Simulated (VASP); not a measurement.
# Which magnetic order does EuO take?, part 3 of 3

Is EuO a ferromagnet or an antiferromagnet at this level? The start is a cell from a database of measured crystal structures.

VASP 6.6.1, plane waves and PAW; the level of theory is named at each step.

Still holding for the runs below: The magnetic state follows from one typed start and may not be the lowest.

So far, largest spin moment in the PAW sphere (μB): step 2 (magnetic order, 2 atoms, start order ferro) 6.72.

### 3. Magnetic order, 4 atoms, start order antiferro q=(0,1/2,1/2) (continued)

Level of this step: PBE, DFT+U (Eu f 6 eV), spin-polarised, from moments of both signs; plane waves and PAW (Eu, O) (VASP).

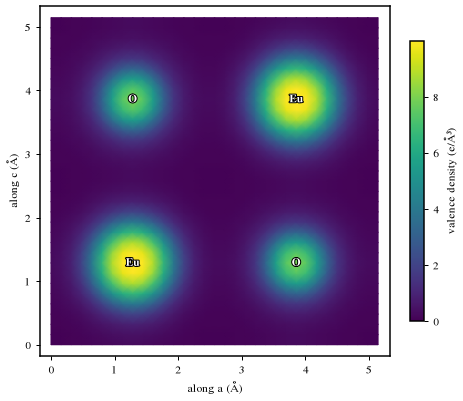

Valence density in the ac plane of the conventional cell at fractional y = 0.000, with atoms of Eu and O within 0.2 Å of it. It is the smooth field of the valence electrons, not physical close to the nuclei. The map starts off the cell's origin, so that atoms lie inside it.

The largest moment at the end is 6.70 μB, and the moments of the cell sum to 0.00 μB.

### 4. Magnetic order, 4 atoms, start order antiferro q=(0,0,1/2)

File INCAR:

```
SYSTEM = EuO
PREC = Accurate
ENCUT = 480
EDIFF = 1E-06
NELM = 150
ISMEAR = -1
SIGMA = 0.1
LREAL = .FALSE.
ALGO = Normal
GGA = PE
NBANDS = 31
ISPIN = 2
MAGMOM = 7 -7 0 0
LDAU = .TRUE.
LDAUTYPE = 2
LDAUL = 3 -1
LDAUU = 6 0
LDAUJ = 0 0
LDAUPRINT = 1
LASPH = .TRUE.
LMAXMIX = 6
AMIX = 0.2
BMIX = 1E-04
AMIX_MAG = 0.8
BMIX_MAG = 1E-04
LORBIT = 11
LWAVE = .FALSE.
LCHARG = .FALSE.
KPAR = 4
```

File POSCAR:

```
EuO
1.0
    0.0000000000      2.5719500000      2.5719500000
    2.5719500000      0.0000000000      2.5719500000
    5.1439000000      5.1439000000      0.0000000000
Eu O
2 2
Direct
    0.0000000000      0.0000000000      0.0000000000
    0.0000000000      0.0000000000      0.5000000000
    0.5000000000      0.5000000000      0.2500000000
    0.5000000000      0.5000000000      0.7500000000
```

File KPOINTS:

```
Automatic mesh
0
Gamma
10 10 5
0 0 0
```

Potentials, in the order of the species: Eu and O (PBE family, release 64).

Started as:

```sh
$ mpirun -np 4 vasp_std
```

What it wrote:

```text
[banner, memory and clock lines left out]
running    4 mpi-ranks, on    1 nodes
[...]
LDA part: xc-table for (Slater+PW92), standard interpolation
|                                                                             |
|           W    W    AA    RRRRR   N    N  II  N    N   GGGG   !!!           |
|           W    W   A  A   R    R  NN   N  II  NN   N  G    G  !!!           |
|           W    W  A    A  R    R  N N  N  II  N N  N  G       !!!           |
|           W WW W  AAAAAA  RRRRR   N  N N  II  N  N N  G  GGG   !            |
|           WW  WW  A    A  R   R   N   NN  II  N   NN  G    G                |
|           W    W  A    A  R    R  N    N  II  N    N   GGGG   !!!           |
|                                                                             |
|     Your reciprocal lattice and k-lattice belong to different lattice       |
|     classes:                                                                |
|                                                                             |
|        The reciprocal lattice is rhombohedral (trigonal),                   |
|        whereas your k-lattice is body-centered cubic.                       |
|                                                                             |
|     Results are often still useful ...                                      |
|                                                                             |

 POSCAR, INCAR and KPOINTS ok, starting setup
[...]
entering main loop
       N       E                     dE             d eps       ncg     rms          rms(c)
DAV:   1     0.401433149764E+03    0.40143E+03   -0.16139E+04  9937   0.628E+03
DAV:   2     0.632035584487E+02   -0.33823E+03   -0.29962E+03 10846   0.536E+02
DAV:   3    -0.218824395709E+02   -0.85086E+02   -0.83303E+02 12497   0.332E+02
DAV:   4    -0.311168619029E+02   -0.92344E+01   -0.91776E+01 13785   0.915E+01
[...]
DAV:  18    -0.422143934881E+02   -0.84307E-05   -0.55733E-05 12575   0.188E-01    0.682E-02
DAV:  19    -0.422143954124E+02   -0.19243E-05   -0.21995E-05 12329   0.483E-02    0.596E-02
DAV:  20    -0.422143960073E+02   -0.59482E-06   -0.61537E-06  9796   0.239E-02
   1 F= -.42214396E+02 E0= -.42210519E+02  d E =-.775357E-02  mag=     0.0000
```

Elapsed: 76 s, on 4 MPI ranks of Intel Xeon 6975P-C (Granite Rapids), shared host; peak memory 1.4 GiB; 5 min of CPU time.

OUTCAR, selected parts (step 4):

```text
  Total        0.5905011      0.5905011      0.5905011      0.0565302     -0.0565302     -0.0565302
  in kB       13.9022056     13.9022056     13.9022056      1.3308950     -1.3308950     -1.3308950
  external PRESSURE =      13.9022056 kB  Pullay stress =       0.0000000 kB

 POSITION                                       TOTAL-FORCE (eV/Angst)
 -----------------------------------------------------------------------------------
      0.00000      0.00000      0.00000        -0.000000     -0.000000     -0.000000
      2.57195      2.57195      0.00000         0.000000      0.000000      0.000000
      2.57195      2.57195      2.57195        -0.000000     -0.000000      0.000000
      5.14390      5.14390      2.57195         0.000000      0.000000     -0.000000
 -----------------------------------------------------------------------------------
    total drift:                                0.000000      0.000000      0.000000

  FREE ENERGIE OF THE ION-ELECTRON SYSTEM (eV)
  ---------------------------------------------------
  free  energy   TOTEN  =       -42.2143960073 eV

  energy  without entropy=      -42.2066424409  energy(sigma->0) =      -42.21051922

 magnetization (x)
# of ion       s       p       d       f       tot
--------------------------------------------------
    1       -0.014  -0.116   0.043   6.793   6.706
    2        0.014   0.116  -0.043  -6.793  -6.706
    3        0.000   0.000   0.000   0.000   0.000
    4        0.000   0.000   0.000   0.000   0.000
--------------------------------------------------
tot          0.000   0.000   0.000   0.000   0.000

[... 3 further parts left out ...]
[key lines of the parts left out:]
E-fermi :   3.9846
```

The largest moment at the end is 6.71 μB, and the moments of the cell sum to 0.00 μB.

### 5. Summary

This step: collinear magnetic orders, PBE, DFT+U (Eu f 6 eV); plane waves and PAW (VASP 6.6.1).

This step runs nothing: it gathers the runs above.

Numbers from this step:

| Item | Value |
| --- | --- |
| mean moment in the lowest run | 6.724 μB |

Orders, by row:

```csv
order,signs,energy above the lowest (meV/magnetic atom),total moment (μB),mean moment on carriers (μB),gap on the mesh (eV),"signs at the end, of the atoms given a moment"
ferro,+,0,7,6.724,0,+
"antiferro q=(0,1/2,1/2)",+-,23.24,0,6.699,0.4182,+-
"antiferro q=(0,0,1/2)",+-,21.88,0,6.706,0.569,+-
```

### 6. Outcome

```yaml
lowest_order: fm
mean_moment_in_the_lowest_run: 6.72 μB
```

In words: The lowest run started as ferro and holds 6.72 μB on average over the atoms that were given a moment; the next state, from antiferro q=(0,0,1/2), lies 21.9 meV a magnetic atom higher. It ends with the signs + and a net moment of 7.00 μB a cell: all moments parallel. Only these collinear orders were tried, and their comparison leaves spin-orbit coupling out.

[Lines on the potential files, build, host, timing and source positions are cut from VASP's logs without a mark.]

[Logs are printed without paths, hosts, clocks, repeated set-up lines and the standing remarks that a program may print on its own settings, such as how far it seeks lower states.]

[Hosts, paths, dates, database ids (printed as entryN), source tags and the programs' standing remarks are cut or masked in the printed files.]

[Runs that stopped without an error message from VASP are left out.]

[In band tables of VASP the shares of atoms and orbitals are scaled to a sum of 1 inside the atoms' spheres.]
